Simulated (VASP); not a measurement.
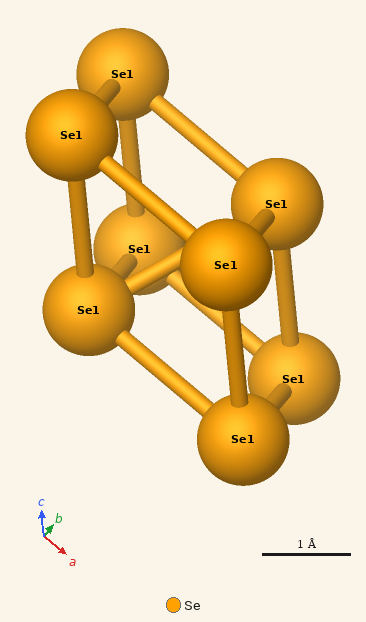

Figure 1. The input geometry (ball-and-stick view of the cell of the calculation, seen slightly off an axis; atoms are numbered from 1 in the order of the input). An atom can appear more than once, as a periodic image.

Se: geometry relaxation (part 1 of 2)

System: Se (Im-3m, 1 atom in the cell).
Method: Kohn-Sham DFT of a periodic cell, LDA, VASP PAW LDA potentials, recommended, no spin polarisation (VASP 6.6.1).

The structure derives from a Materials Project entry.

## INCAR
```
SYSTEM = Se
PREC     = Accurate       ! precision mode
ENCUT    = 600            ! plane-wave cutoff, eV
EDIFF    = 1E-7           ! SCF threshold, eV
ISMEAR   = 0              ! smearing method
SIGMA    = 0.1            ! smearing width, eV
LREAL    = .FALSE.        ! projectors in reciprocal space
LASPH    = .TRUE.         ! aspherical terms in the spheres
NELM     = 100            ! most SCF steps
ALGO     = Normal         ! electronic algorithm
ISIF     = 3              ! what is computed and relaxed
LWAVE    = .FALSE.        ! write WAVECAR
LCHARG   = .FALSE.        ! write CHGCAR
GGA      = CA             ! functional
IBRION   = 2              ! ionic algorithm
NSW      = 100            ! ionic steps
EDIFFG   = -0.002         ! ionic threshold
PSTRESS  = 1250.0
```

## KPOINTS
```
Automatic mesh
0
G
  20 20 20
  0 0 0
```

## POSCAR
```
Se
1.0
   -1.4308436710      1.4308436710      1.4308436710
    1.4308436710     -1.4308436710      1.4308436710
    1.4308436710      1.4308436710     -1.4308436710
Se
1
Direct
    0.0000000000      0.0000000000      0.0000000000
```

Hardware: 1 thread of Intel Xeon (Sapphire Rapids), 176 GiB of memory available, shared host.

Launched with:
```bash
cat potpaw_LDA.64/Se/POTCAR > POTCAR
mpirun -np 1 vasp_std > vasp.out
```

## OSZICAR
```
N       E                     dE             d eps       ncg     rms          rms(c)
DAV:   1     0.121275061262E+02    0.12128E+02   -0.37299E+03  3696   0.879E+02
DAV:   2    -0.174948304791E+01   -0.13877E+02   -0.13294E+02  5117   0.928E+01
DAV:   3    -0.188937326806E+01   -0.13989E+00   -0.13953E+00  4263   0.103E+01
DAV:   4    -0.188946040961E+01   -0.87142E-04   -0.87142E-04  5691   0.247E-01
DAV:   5    -0.188946041437E+01   -0.47637E-08   -0.54897E-08  4319   0.145E-03    0.101E+01
DAV:   6    -0.186729535082E+01    0.22165E-01   -0.34441E-03  4494   0.476E-01    0.609E+00
DAV:   7    -0.185616947099E+01    0.11126E-01   -0.58542E-03  4333   0.651E-01    0.688E-02
DAV:   8    -0.185608233671E+01    0.87134E-04   -0.15630E-04  4452   0.993E-02    0.967E-03
DAV:   9    -0.185608151120E+01    0.82551E-06   -0.61984E-06  5411   0.195E-02    0.494E-03
DAV:  10    -0.185608153076E+01   -0.19560E-07   -0.78744E-08  4130   0.250E-03
   1 F= 0.72858083E+01 E0= 0.72872298E+01  d E =0.728581E+01
       N       E                     dE             d eps       ncg     rms          rms(c)
DAV:   1    -0.195015855519E+01   -0.94077E-01   -0.34369E-02  3766   0.129E+00    0.269E-01
DAV:   2    -0.194940409345E+01    0.75446E-03   -0.53379E-04  4018   0.205E-01    0.152E-01
DAV:   3    -0.194908392009E+01    0.32017E-03   -0.65776E-04  3808   0.175E-01    0.286E-02
DAV:   4    -0.194908248904E+01    0.14310E-05   -0.20298E-06  4235   0.157E-02    0.724E-03
DAV:   5    -0.194908235351E+01    0.13553E-06   -0.11664E-07  4263   0.298E-03    0.685E-04
DAV:   6    -0.194908235251E+01    0.99720E-09   -0.17656E-09  2240   0.531E-04
   2 F= 0.72871080E+01 E0= 0.72885605E+01  d E =0.129971E-02
       N       E                     dE             d eps       ncg     rms          rms(c)
DAV:   1    -0.187378605472E+01    0.75296E-01   -0.23259E-02  3738   0.107E+00    0.223E-01
DAV:   2    -0.187327763688E+01    0.50842E-03   -0.35648E-04  3983   0.168E-01    0.125E-01
DAV:   3    -0.187306179647E+01    0.21584E-03   -0.43969E-04  3787   0.143E-01    0.230E-02
DAV:   4    -0.187306084109E+01    0.95539E-06   -0.13298E-06  4165   0.128E-02    0.539E-03
DAV:   5    -0.187306076151E+01    0.79576E-07   -0.77001E-08  3549   0.237E-03
   3 F= 0.72857426E+01 E0= 0.72871703E+01  d E =-.656739E-04
```

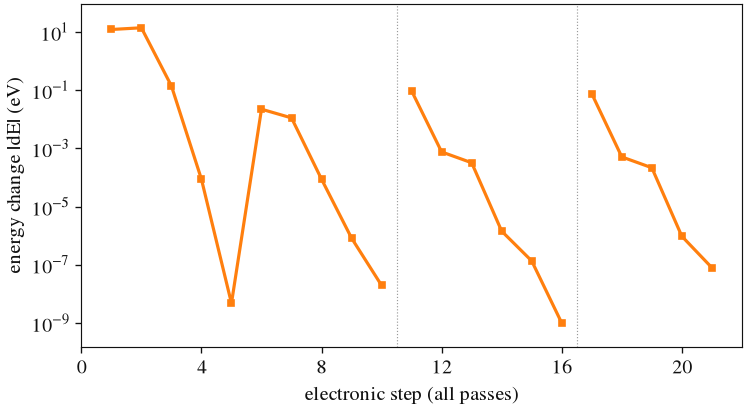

Figure 2. Convergence of the self-consistent field: energy change |dE| against the electronic step. Each stretch between dotted lines is the SCF of one geometry step of a relaxation. The 3 ionic steps take 5 to 10 electronic steps each. The density is held fixed in the first few steps, and dE rises again when its update begins.

## Parts of OUTCAR
```
SYSTEM = Se
   PREC = Accurate
   ENCUT = 600
   EDIFF = 1E-7
   ISMEAR = 0
   LREAL = .FALSE.
   LASPH = .TRUE.
   NELM = 100
   ISIF = 3
   GGA = CA
   IBRION = 2
   NSW = 100
   EDIFFG = -0.002
   PSTRESS = 1250.0

 ion  position               nearest neighbor table
   1  0.000  0.000  0.000-

  LATTYP: Found a body centered cubic cell.
 ALAT       =     2.8616873420

  Lattice vectors:

 A1 = (  -1.4308436710,   1.4308436710,   1.4308436710)
 A2 = (   1.4308436710,  -1.4308436710,   1.4308436710)
 A3 = (   1.4308436710,   1.4308436710,  -1.4308436710)

Analysis of symmetry for initial positions (statically):
=====================================================================
 Subroutine PRICEL returns:
 Original cell was already a primitive cell.

 Routine SETGRP: Setting up the symmetry group for a
 body centered cubic supercell.

 Subroutine GETGRP returns: Found 48 space group operations
 (whereof 48 operations were pure point group operations)
 out of a pool of 48 trial point group operations.

The static configuration has the point symmetry O_h .

Analysis of symmetry for dynamics (positions and initial velocities):
=====================================================================
 Subroutine PRICEL returns:
 Original cell was already a primitive cell.

 Routine SETGRP: Setting up the symmetry group for a
 body centered cubic supercell.

 Subroutine GETGRP returns: Found 48 space group operations
 (whereof 48 operations were pure point group operations)
 out of a pool of 48 trial point group operations.

The dynamic configuration has the point symmetry O_h .

 Subroutine INISYM returns: Found 48 space group operations
 (whereof 48 operations are pure point group operations),
 and found     1 'primitive' translations

----------------------------------------------------------------------------------------

                                     Primitive cell

  volume of cell :      11.7175

  direct lattice vectors                    reciprocal lattice vectors
    -1.430843671  1.430843671  1.430843671     0.000000000  0.349444185  0.349444185
     1.430843671 -1.430843671  1.430843671     0.349444185  0.000000000  0.349444185
     1.430843671  1.430843671 -1.430843671     0.349444185  0.349444185  0.000000000

  length of vectors
     2.478293936  2.478293936  2.478293936     0.494188705  0.494188705  0.494188705

  position of ions in fractional coordinates (direct lattice)
     0.000000000  0.000000000  0.000000000

  ion indices of the primitive-cell ions
   primitive index   ion index
                 1           1

----------------------------------------------------------------------------------------

 KPOINTS: Automatic mesh

Automatic generation of k-mesh.
 Grid dimensions read from file:
 generate k-points for:   20   20   20

 Generating k-lattice:

  Cartesian coordinates                     Fractional coordinates (reciprocal lattice)
     0.000000000  0.017472209  0.017472209     0.050000000  0.000000000  0.000000000
     0.017472209  0.000000000  0.017472209     0.000000000  0.050000000  0.000000000
     0.017472209  0.017472209  0.000000000     0.000000000  0.000000000  0.050000000

  Length of vectors
     0.024709435  0.024709435  0.024709435

  Shift w.r.t. Gamma in fractional coordinates (k-lattice)
     0.000000000  0.000000000  0.000000000

 Subroutine IBZKPT returns following result:
 ===========================================

 Found    256 irreducible k-points:

 Following reciprocal coordinates:
            Coordinates               Weight
  0.000000  0.000000  0.000000      1.000000
  0.050000  0.000000  0.000000     12.000000
  0.100000  0.000000  0.000000     12.000000
  0.150000  0.000000  0.000000     12.000000
  0.200000  0.000000  0.000000     12.000000
  0.250000  0.000000  0.000000     12.000000
  0.300000  0.000000  0.000000     12.000000
  0.350000  0.000000  0.000000     12.000000
  0.400000  0.000000  0.000000     12.000000
  0.450000  0.000000  0.000000     12.000000
  0.500000  0.000000  0.000000      6.000000
  0.050000  0.050000  0.000000     24.000000
  0.100000  0.050000 -0.000000     48.000000
  0.150000  0.050000  0.000000     48.000000
  0.200000  0.050000 -0.000000     48.000000
  0.250000  0.050000  0.000000     48.000000
  0.300000  0.050000  0.000000     48.000000
  0.350000  0.050000  0.000000     48.000000
  0.400000  0.050000  0.000000     48.000000
  0.450000  0.050000  0.000000     48.000000
  0.100000  0.100000  0.000000     24.000000
  0.150000  0.100000  0.000000     48.000000
  0.200000  0.100000 -0.000000     48.000000
  0.250000  0.100000  0.000000     48.000000
 [... further k-points ...]
   k-points           NKPTS =    256   k-points in BZ     NKDIM =    256   number of bands    NBANDS=      7
   number of dos      NEDOS =    301   number of ions     NIONS =      1
   total plane-waves  NPLWV =   8000
   dimension x,y,z NGX =    20 NGY =   20 NGZ =   20
   dimension x,y,z NGXF=    40 NGYF=   40 NGZF=   40
   ions per type =               1
   NGX,Y,Z   is equivalent  to a cutoff of  13.42, 13.42, 13.42 a.u.
   NGXF,Y,Z  is equivalent  to a cutoff of  26.83, 26.83, 26.83 a.u.
 SYSTEM =  Se
   PREC   = accura    normal or accurate (medium, high low for compatibility)
   ISTART =      0    job   : 0-new  1-cont  2-samecut
   ICHARG =      2    charge: 1-file 2-atom 10-const
   ISPIN  =      1    spin polarized calculation?
   LNONCOLLINEAR =      F non collinear calculations
   LSORBIT =      F    spin-orbit coupling
   LASPH  =      T    aspherical Exc in radial PAW
   ENCUT  =  600.0 eV  44.10 Ry    6.64 a.u.   4.95  4.95  4.95*2*pi/ulx,y,z
   NELM   =    100;   NELMIN=  2; NELMDL= -5     # of ELM steps
   EDIFF  = 0.1E-06   stopping-criterion for ELM
   LREAL  =      F    real-space projection
   EDIFFG = -.2E-02   stopping-criterion for IOM
   NSW    =    100    number of steps for IOM
   IBRION =      2    ionic relax: 0-MD 1-quasi-New 2-CG
   NFREE  =      1    steps in history (QN), initial steepest desc. (CG)
   ISIF   =      3    stress and relaxation
   ISYM   =      2    0-nonsym 1-usesym 2-fastsym
   POTIM  = 0.5000    time-step for ionic-motion
   TEBEG  =    0.0;   TEEND  =   0.0 temperature during run
   PSTRESS= 1250.0 pullay stress
   NELECT =       6.0000    total number of electrons
   NUPDOWN=      -1.0000    fix difference up-down
   EMIN   =  10.00;   EMAX   =-10.00  energy-range for DOS
   EFERMI =   0.00;   METHOD = LEGACY
   ISMEAR =     0;   SIGMA  =   0.10  broadening in eV -4-tet -1-fermi 0-gaus
   EFERMI_NEDOS =   21; number of points for ismear=-14 and -15
   IALGO  =     38    algorithm
   IMIX   =      4    mixing-type and parameters
     AMIX     =   0.40;   BMIX     =  1.00
     AMIX_MAG =   1.60;   BMIX_MAG =  1.00
  volume/ion in A,a.u.               =      11.72        79.07
  Fermi-wavevector in a.u.,A,eV,Ry     =   1.309724  2.475019 23.339114  1.715377
  Thomas-Fermi vector in A             =   2.440303
   LORBIT       =      0    0 simple, 1 ext, 2 COOP (PROOUT), +10 PAW based schemes
   GGA     = CA    functional components
   LHFCALC =     F    Hartree Fock is set to
   AEXX    =    0.0000 exact exchange contribution
   IVDW    =     0    specifies the selected vdW correction
   LEPSILON=     F    determine dielectric tensor
   LRPA    =     F    only Hartree local field effects (RPA)
 conjugate gradient relaxation of ions
 non-spin polarized calculation
 Gauss-broadening in eV      SIGMA  =   0.10
  energy-cutoff  :      600.00
  volume of cell :       11.72
 maximum number of plane-waves:       403
   NGX =  9   NGY =  9   NGZ =  9
```

The LDA cell relaxation behind this took 21 s of wall time on one MPI rank of Intel Xeon Platinum 8488C (Sapphire Rapids). The machine was shared, so the time is rough.
